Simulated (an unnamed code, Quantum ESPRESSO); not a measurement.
# Bilayer T-MoS2: surface electronic structure, part 4 of 6

Aim: the bands that angle-resolved photoemission would see on bilayer T-MoS2, and the vacuum level.

The unnamed code and Quantum ESPRESSO 7.5; DFT, LDA, plane-wave PAW, default files, scalar-relativistic (the session's first sound run).

So far, work function, upper face (eV): step 3 (relaxation) 5.33; step 4 (bands by layer) 5.33.

**5. The same cell in Quantum ESPRESSO**

This step: DFT, LDA, plane waves, ultrasoft GBRV pseudopotentials, scalar-relativistic (Quantum ESPRESSO 7.5).

The main run's cell is run in Quantum ESPRESSO, with other potentials, to see which digits hang on the program.

scf.in reads:

```
&control
  calculation = 'scf'
  prefix = 'pes'
  outdir = './tmp'
  pseudo_dir = './pp'
  tprnfor = .true.
/
&system
  ibrav = 0
  nat = 6
  ntyp = 2
  ecutwfc = 40.0
  ecutrho = 200.0
  occupations = 'smearing'
  nbnd = 34
  smearing = 'fd'
  degauss = 0.00147
/
&electrons
  conv_thr = 6e-09
  mixing_beta = 0.3
  electron_maxstep = 120
  mixing_mode = 'local-TF'
/
ATOMIC_SPECIES
S 32.0600 s_lda_v1.4.uspp.F.UPF
Mo 95.9500 mo_lda_v1.uspp.F.UPF
CELL_PARAMETERS angstrom
 3.051111944 -0.000000000 -0.000000000
 -1.525555972 2.642340454 0.000000000
 -0.000000000 0.000000000 24.172495000
ATOMIC_POSITIONS crystal
S -0.000000000 -0.000000000 0.683963610
Mo 0.333333333 0.666666667 0.617571702
S 0.666666667 0.333333333 0.550661656
S 0.333333333 0.666666667 0.449338344
Mo 0.666666667 0.333333333 0.382428298
S 0.000000000 0.000000000 0.316036390
K_POINTS automatic
12 12 1 0 0 0
```

Launch:

```bash
$ OMP_NUM_THREADS=1 mpirun -n 8 pw.x -nk 8 -in scf.in > scf.out
```

The log of the run:

```text
Program PWSCF v.7.5 starts

     This program is part of the open-source Quantum ESPRESSO suite
     for quantum simulation of materials; please cite
         "P. Giannozzi et al., J. Phys.:Condens. Matter 21 395502 (2009);
         "P. Giannozzi et al., J. Phys.:Condens. Matter 29 465901 (2017);
         "P. Giannozzi et al., J. Chem. Phys. 152 154105 (2020);
          URL
     in publications or presentations arising from this work. More details at

     Parallel version (MPI & OpenMP), running on       8 processor cores
     Number of MPI processes:                 8
     Threads/MPI process:                     1

     MPI processes distributed on     1 nodes
     3971 MiB available memory on the printing compute node when the environment starts

     Current dimensions of program PWSCF are:
     Max number of different atomic species (ntypx) = 10
     Max number of k-points (npk) =  40000
     Max angular momentum in pseudopotentials (lmaxx) =  4
     Message from routine setup:
     using ibrav=0 with symmetry is DISCOURAGED, use correct ibrav instead

     K-points division:     npool     =       8
     Subspace diagonalization in iterative solution of the eigenvalue problem:
     a serial algorithm will be used

     G-vector sticks info
     --------------------
     sticks:   dense  smooth     PW     G-vecs:    dense   smooth      PW
     Sum         451     367    121                62587    44985    7867

     Using Slab Decomposition

     bravais-lattice index     =            0
     lattice parameter (alat)  =       5.7658  a.u.
     unit-cell volume          =    1315.1188 (a.u.)^3
     number of atoms/cell      =            6
     number of atomic types    =            2
     number of electrons       =        52.00
     number of Kohn-Sham states=           34
     kinetic-energy cutoff     =      40.0000  Ry
     charge density cutoff     =     200.0000  Ry
     scf convergence threshold =      6.0E-09
     mixing beta               =       0.3000
     number of iterations used =            8  local-TF  mixing
     Exchange-correlation= SLA  PZ   NOGX NOGC
                           (   1   1   0   0   0   0   0)

     celldm(1)=   5.765766  celldm(2)=   0.000000  celldm(3)=   0.000000
     celldm(4)=   0.000000  celldm(5)=   0.000000  celldm(6)=   0.000000

     crystal axes: (cart. coord. in units of alat)
               a(1) = (   1.000000  -0.000000  -0.000000 )
               a(2) = (  -0.500000   0.866025   0.000000 )
               a(3) = (  -0.000000   0.000000   7.922520 )

     reciprocal axes: (cart. coord. in units 2 pi/alat)
               b(1) = (  1.000000  0.577350  0.000000 )
               b(2) = (  0.000000  1.154701  0.000000 )
               b(3) = (  0.000000  0.000000  0.126222 )

     PseudoPot. # 1 for S  read from file:
     ./pp/s_lda_v1.4.uspp.F.UPF
     Pseudo is Ultrasoft + core correction, Zval =  6.0
     Generated by new atomic code, or converted to UPF format
     Using radial grid of  907 points,  6 beta functions with:
                l(1) =   0
                l(2) =   0
                l(3) =   1
                l(4) =   1
                l(5) =   2
                l(6) =   2
     Q(r) pseudized with  8 coefficients,  rinner =    1.300   1.300   1.300
                                                       1.300   1.300

     PseudoPot. # 2 for Mo read from file:
     ./pp/mo_lda_v1.uspp.F.UPF
     Pseudo is Ultrasoft + core correction, Zval = 14.0
     Generated by new atomic code, or converted to UPF format
     Using radial grid of  889 points,  6 beta functions with:
                l(1) =   0
                l(2) =   0
                l(3) =   1
                l(4) =   1
                l(5) =   2
                l(6) =   2
     Q(r) pseudized with  6 coefficients,  rinner =    1.000   1.000   1.000
                                                       1.000   1.000

     atomic species   valence    mass     pseudopotential
     S                 6.00    32.06000     S ( 1.00)
     Mo               14.00    95.95000     Mo( 1.00)

     12 Sym. Ops., with inversion, found

   Cartesian axes

     site n.     atom                  positions (alat units)
         1        S      tau(   1) = (   0.0000000   0.0000000   5.4187153  )
         2        Mo     tau(   2) = (  -0.0000000   0.5773503   4.8927241  )
         3        S      tau(   3) = (   0.5000000   0.2886751   4.3626279  )
         4        S      tau(   4) = (  -0.0000000   0.5773503   3.5598920  )
         5        Mo     tau(   5) = (   0.5000000   0.2886751   3.0297958  )
         6        S      tau(   6) = (   0.0000000   0.0000000   2.5038046  )

     number of k points=    19  Fermi-Dirac smearing, width (Ry)=  0.0015
                       cart. coord. in units 2pi/alat
        k(    1) = (   0.0000000   0.0000000   0.0000000), wk =   0.0138889
        k(    2) = (   0.0000000   0.0962250   0.0000000), wk =   0.0833333
        k(    3) = (   0.0000000   0.1924501   0.0000000), wk =   0.0833333
        k(    4) = (   0.0000000   0.2886751   0.0000000), wk =   0.0833333
        k(    5) = (   0.0000000   0.3849002   0.0000000), wk =   0.0833333
        k(    6) = (   0.0000000   0.4811252   0.0000000), wk =   0.0833333
        k(    7) = (   0.0000000  -0.5773503   0.0000000), wk =   0.0416667
        k(    8) = (   0.0833333   0.1443376   0.0000000), wk =   0.0833333
        k(    9) = (   0.0833333   0.2405626   0.0000000), wk =   0.1666667
        k(   10) = (   0.0833333   0.3367877   0.0000000), wk =   0.1666667
        k(   11) = (   0.0833333   0.4330127   0.0000000), wk =   0.1666667
        k(   12) = (   0.0833333   0.5292377   0.0000000), wk =   0.1666667
        k(   13) = (   0.1666667   0.2886751   0.0000000), wk =   0.0833333
        k(   14) = (   0.1666667   0.3849002   0.0000000), wk =   0.1666667
        k(   15) = (   0.1666667   0.4811252   0.0000000), wk =   0.1666667
        k(   16) = (   0.1666667   0.5773503   0.0000000), wk =   0.0833333
        k(   17) = (   0.2500000   0.4330127   0.0000000), wk =   0.0833333
        k(   18) = (   0.2500000   0.5292377   0.0000000), wk =   0.1666667
        k(   19) = (   0.3333333   0.5773503   0.0000000), wk =   0.0277778

     Dense  grid:    62587 G-vectors     FFT dimensions: (  25,  25, 216)

     Smooth grid:    44985 G-vectors     FFT dimensions: (  24,  24, 192)

     Initial potential from superposition of free atoms

     starting charge      51.9982, renormalised to      52.0000

[...]
total energy              =    -375.66184601 Ry
     estimated scf accuracy    <       0.00015965 Ry

     iteration # 11     ecut=    40.00 Ry     beta= 0.30
     Davidson diagonalization with overlap
     ethr =  3.07E-07,  avg # of iterations =  2.3

     negative rho (up, down):  2.785E-03 0.000E+00

     total energy              =    -375.66187372 Ry
     estimated scf accuracy    <       0.00010290 Ry

     iteration # 12     ecut=    40.00 Ry     beta= 0.30
     Davidson diagonalization with overlap
     ethr =  1.98E-07,  avg # of iterations =  2.0

     negative rho (up, down):  2.841E-03 0.000E+00

     total energy              =    -375.66188653 Ry
     estimated scf accuracy    <       0.00000223 Ry

     iteration # 13     ecut=    40.00 Ry     beta= 0.30
     Davidson diagonalization with overlap
     ethr =  4.29E-09,  avg # of iterations =  5.6

     negative rho (up, down):  2.824E-03 0.000E+00

     total energy              =    -375.66188878 Ry
     estimated scf accuracy    <       0.00000036 Ry

     iteration # 14     ecut=    40.00 Ry     beta= 0.30
     Davidson diagonalization with overlap
     ethr =  7.02E-10,  avg # of iterations =  2.1

     negative rho (up, down):  2.797E-03 0.000E+00

     total energy              =    -375.66188880 Ry
     estimated scf accuracy    <       0.00000012 Ry

     iteration # 15     ecut=    40.00 Ry     beta= 0.30
     Davidson diagonalization with overlap
     ethr =  2.22E-10,  avg # of iterations =  2.7

     negative rho (up, down):  2.797E-03 0.000E+00

     total energy              =    -375.66188881 Ry
     estimated scf accuracy    <       0.00000002 Ry

     iteration # 16     ecut=    40.00 Ry     beta= 0.30
     Davidson diagonalization with overlap
     ethr =  3.63E-11,  avg # of iterations =  3.6

     negative rho (up, down):  2.796E-03 0.000E+00

     total energy              =    -375.66188881 Ry
     estimated scf accuracy    <       0.00000002 Ry

     iteration # 17     ecut=    40.00 Ry     beta= 0.30
     Davidson diagonalization with overlap
     ethr =  3.08E-11,  avg # of iterations =  1.3

     negative rho (up, down):  2.794E-03 0.000E+00

     End of self-consistent calculation

          k = 0.0000 0.0000 0.0000 (  5605 PWs)   bands (ev):

   -57.8673 -57.8673 -32.0909 -32.0907 -31.8041 -31.8041 -31.8041 -31.8041
   -12.0219 -11.4955 -10.7598 -10.1511  -3.8042  -2.7521  -0.4818  -0.0534
    -0.0534  -0.0218  -0.0218   1.1433   2.0210   2.8379   2.8379   2.8647
     2.8647   3.4087   3.7374   3.7374   3.9385   3.9385   7.0068   7.0068
     7.1874   7.1874

          k = 0.0000 0.0962 0.0000 (  5586 PWs)   bands (ev):

   -57.8630 -57.8630 -32.0831 -32.0828 -31.8434 -31.8434 -31.8130 -31.8130
   -11.8985 -11.3700 -10.6957 -10.1090  -3.6565  -2.6021  -1.0246  -0.4479
     0.0170   0.0575   0.4027   1.3580   1.9790   2.1831   2.3676   2.4391
     2.5193   3.1081   3.9499   4.0668   4.1597   4.2676   6.6233   6.8195
     6.9079   7.1622

          k = 0.0000 0.1925 0.0000 (  5582 PWs)   bands (ev):

   -57.8510 -57.8510 -32.0617 -32.0614 -31.9496 -31.9496 -31.8371 -31.8370
   -11.5446 -11.0129 -10.5104  -9.9889  -3.2739  -2.2303  -1.6399  -1.0301
     0.1402   0.2079   0.3824   0.7612   1.1264   1.6632   1.9526   2.0660
     2.1579   2.6985   3.9507   4.4013   4.4163   4.6648   6.1793   6.4673
     6.8074   7.1475

          k = 0.0000 0.2887 0.0000 (  5622 PWs)   bands (ev):

   -57.8346 -57.8346 -32.0928 -32.0928 -32.0316 -32.0314 -31.8698 -31.8698
   -11.0166 -10.4926 -10.2185  -9.7993  -2.9578  -2.0538  -1.8650  -1.1130
    -1.0005  -0.6580   0.0882   0.1911   1.0059   1.3204   1.7939   1.8125
     1.9722   2.1494   4.0436   4.5678   4.5894   4.8483   6.2807   6.8350
     6.9276   7.2546

          k = 0.0000 0.3849 0.0000 (  5640 PWs)   bands (ev):

[...]
7.4046   7.6421

          k = 0.0000 0.4811 0.0000 (  5658 PWs)   bands (ev):

[...]
7.5008   8.1146

          k = 0.0000-0.5774 0.0000 (  5628 PWs)   bands (ev):

[...]
7.8714   8.2170

          k = 0.0833 0.1443 0.0000 (  5593 PWs)   bands (ev):

[...]
6.6529   6.9651

          k = 0.0833 0.2406 0.0000 (  5599 PWs)   bands (ev):

[...]
6.9282   7.0321

          k = 0.0833 0.3368 0.0000 (  5622 PWs)   bands (ev):

[...]
7.1963   7.6924

          k = 0.0833 0.4330 0.0000 (  5645 PWs)   bands (ev):

[...]
7.4541   8.2049

          k = 0.0833 0.5292 0.0000 (  5637 PWs)   bands (ev):

[...]
7.8110   8.3877

          k = 0.1667 0.2887 0.0000 (  5598 PWs)   bands (ev):

[...]
7.1485   7.7274

          k = 0.1667 0.3849 0.0000 (  5616 PWs)   bands (ev):

[...]
7.5169   8.2921

          k = 0.1667 0.4811 0.0000 (  5631 PWs)   bands (ev):

[...]
7.6945   8.4341

          k = 0.1667 0.5774 0.0000 (  5608 PWs)   bands (ev):

[...]
7.9279   8.2673

          k = 0.2500 0.4330 0.0000 (  5622 PWs)   bands (ev):

[...]
7.6346   8.4269

          k = 0.2500 0.5292 0.0000 (  5607 PWs)   bands (ev):

   -57.7956 -57.7956 -32.2678 -32.2678 -32.1052 -32.1051 -31.9617 -31.9617
    -9.4424  -9.2978  -9.0660  -8.9719  -3.1174  -2.9405  -2.4625  -2.2036
    -1.7137  -1.5553  -1.1610  -0.8001  -0.5034  -0.1000   0.0990   0.6350
     3.1651   3.5884   4.2313   4.4139   5.3135   5.4131   6.2114   6.6726
     7.5637   8.0313

          k = 0.3333 0.5774 0.0000 (  5568 PWs)   bands (ev):

   -57.7934 -57.7934 -32.1988 -32.1988 -32.1980 -32.1980 -31.9578 -31.9578
    -9.1653  -9.1653  -9.0687  -9.0683  -2.7445  -2.4665  -2.4665  -2.3180
    -2.3180  -2.1210  -1.0480  -1.0480  -0.3277  -0.3274   0.2478   0.2478
     3.5114   4.0322   4.0322   4.3927   4.9721   4.9721   6.7504   7.0349
     7.0349   7.6315

     the Fermi energy is     3.5936 ev

!    total energy              =    -375.66188881 Ry
     estimated scf accuracy    <          4.1E-09 Ry
     smearing contrib. (-TS)   =      -0.00034832 Ry
     internal energy E=F+TS    =    -375.66154049 Ry

     The total energy is F=E-TS. E is the sum of the following terms:
     one-electron contribution =   -2910.68094673 Ry
     hartree contribution      =    1463.40678448 Ry
     xc contribution           =     -72.47430841 Ry
     ewald contribution        =    1144.08693016 Ry

     convergence has been achieved in  17 iterations

     negative rho (up, down):  2.794E-03 0.000E+00

     Forces acting on atoms (cartesian axes, Ry/au):

     atom    1 type  1   force =     0.00000000    0.00000000    0.00495240
     atom    2 type  2   force =     0.00000000    0.00000000    0.00458723
     atom    3 type  1   force =     0.00000000    0.00000000    0.00063118
     atom    4 type  1   force =     0.00000000    0.00000000   -0.00063118
     atom    5 type  2   force =     0.00000000    0.00000000   -0.00458723
     atom    6 type  1   force =     0.00000000    0.00000000   -0.00495240

     Total force =     0.009588     Total SCF correction =     0.000365

     XML data file, charge density, pseudopotentials, collected wavefunctions

     Called by init_run:

     Called by electrons:

     Called by c_bands:

     Called by *egterg:

     Called by h_psi:

     General routines

     Parallel routines

=------------------------------------------------------------------------------=
   JOB DONE.
=------------------------------------------------------------------------------=
```

This step gave:

| Item | Value |
| --- | --- |
| free energy | -5111.1404 eV |
| Fermi energy | 3.594 eV |

**6. Quantum ESPRESSO: planar potential**

pp.x writes the bare plus Hartree potential and average.x takes its planar mean, whose flat part in the vacuum is the vacuum level.

pp.in reads:

```
&inputpp
  prefix = 'pes'
  outdir = './tmp'
  filplot = 'v.dat'
  plot_num = 11
/
```

average.in reads:

```
1
v.dat
1.0
400
3
3.779
```

Launch:

```bash
$ OMP_NUM_THREADS=1 pp.x -in pp.in > pp.out
$ OMP_NUM_THREADS=1 average.x < average.in > average.out
```

The log of the run:

```text
[banner, memory and clock lines left out]
Program POST-PROC v.7.5 starts

          URL

     ./tmp/pes.save/

     IMPORTANT: XC functional enforced from input :
     Exchange-correlation= PZ
                           (   1   1   0   0   0   0   0)
     Any further DFT definition will be discarded
     Please, verify this is what you really want

     G-vector sticks info

     negative rho (up, down):  2.794E-03 0.000E+00

     Calling punch_plot, plot_num =  11
     Writing data to file  v.dat
     Message from routine chdens:
     namelist plot not found or invalid, exiting
```

Numbers from this step:

| Property | Result |
| --- | --- |
| work function, upper face | 5.330 eV |
| work function, lower face | 5.330 eV |

The planar mean, electrostatic potential oscillates, so the rows of the table below give means over windows of 1.87 Å about each position, cut where the curve ends. Its maxima inside the range that stand out by 2 % of the span (Å: eV): 8.3: -6.30, 10.2: -6.15, 12.1: 3.02, 14.0: -6.15, 15.8: -6.30. Its minima: 7.7: -15.8, 9.2: -30.3, 10.8: -15.7, 13.4: -15.7, 14.9: -30.3, 16.5: -15.8.

From the Fermi level. Planar mean, electrostatic potential against z; means over each step:

```tsv
z (Å)	planar mean, electrostatic potential (eV)
0.94	5.33
2.81	5.33
4.68	5.31
6.54	0.541
8.42	-15.8
10.29	-13.7
12.16	-1.72
14.03	-15.1
15.90	-14.6
17.77	1.87
19.64	5.32
21.50	5.33
23.38	5.33
```

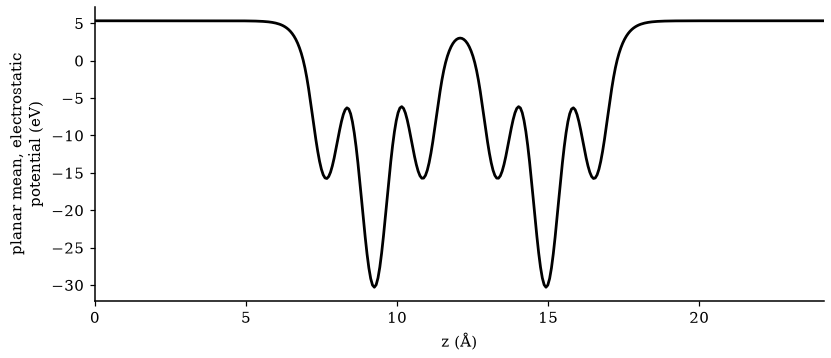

Planar mean, electrostatic potential, plotted against z.

(Part 4 of 6 ends here.)

[Logs are printed without paths, hosts, clocks, repeated set-up lines and the standing remarks that a program may print on its own settings, such as how far it seeks lower states.]

[Hosts, paths, dates, database ids (printed as entryN), source tags and the programs' standing remarks are cut or masked in the printed files.]

[Maps of the electrostatic potential energy from the unnamed code leave out the sawtooth potential of an applied field or a dipole correction, so their vacuum need not be flat; work functions include it.]
